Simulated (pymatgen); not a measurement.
# X-ray and neutron powder patterns of SiC

Moissanite (SiC), hexagonal, space group P6₃mc (No. 186), a = 3.076 Å and c = 5.048 Å. The two patterns below are simulations from the same structure, for Cu Kα radiation (1.5418 Å) and neutrons of 1.1545 Å (without magnetic scattering). The axis Q = 4π sin θ/λ doesn’t depend on the wavelength, so lines of the same planes stand at the same place.

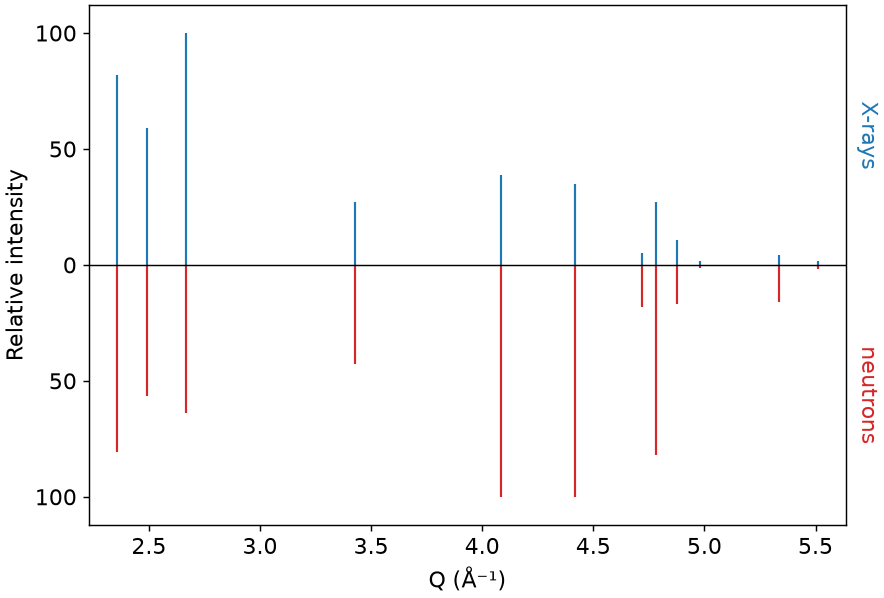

In the range that both cover, (101) (d = 2.356 Å) is the strongest line with X-rays and (110) (d = 1.538 Å) with neutrons. (103) goes from 35 % with X-rays to 100 % with neutrons. (101) goes from 100 % with X-rays to 64 % with neutrons. X-rays scatter from electrons, so Si with 14 of them outweighs C with 6, and the atoms' scattering falls off towards high Q. Neutrons scatter from nuclei, without such a fall-off, and with scattering lengths that have nothing to do with the number of electrons: 4.1 fm for Si and 6.6 fm for C. The X-ray pattern was computed with B factors of 1.6 to 1.9 Å², the neutron pattern with B factors of 0.8 to 0.9 Å². Both patterns are scaled to their strongest line in the range shown; lines under about 1 % are missing.

Wall times of the underlying runs (pymatgen, SiC), all on 1 thread of Arm Neoverse N1, shared host:

| run | wall time |
| --- | --- |
| X-ray powder pattern | 5.6 s |
| neutron powder pattern | 7.3 s |
